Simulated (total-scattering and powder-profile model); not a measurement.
# Lines and peaks in the powder pattern of CoO

CoO in the cubic space group Fm3̄m; a = 4.263 Å. The scan is simulated, not measured: kinematic lines for Cu Kα₁ and Kα₂ radiation, an instrument's peak width, crystallites of 60 nm and a microstrain of 0.05 %, a background and counting noise; each point is the mean of six steps.

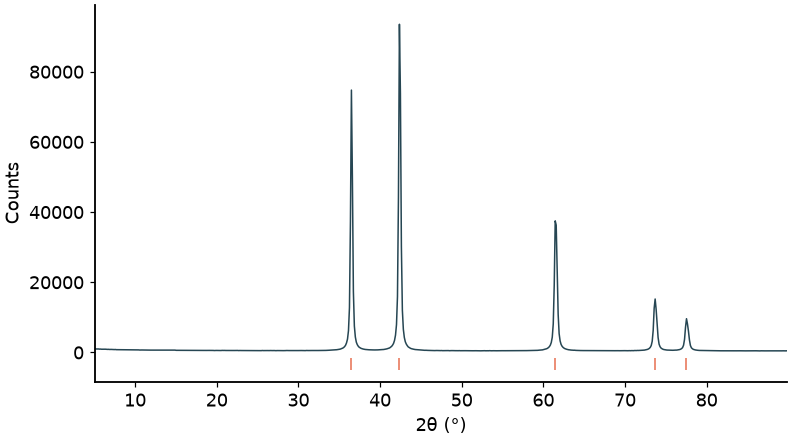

The ticks mark the lines that reach 0.4 % of the strongest; all five that reach 3 % of the strongest form maxima of their own. The highest peak, at 42.39°, is (200) with d = 2.131 Å. Kα₂ sets a second peak of half the height beside each line, 0.23° higher for (222) at 77.5°, where a line is 0.32° wide, so that the two merge.
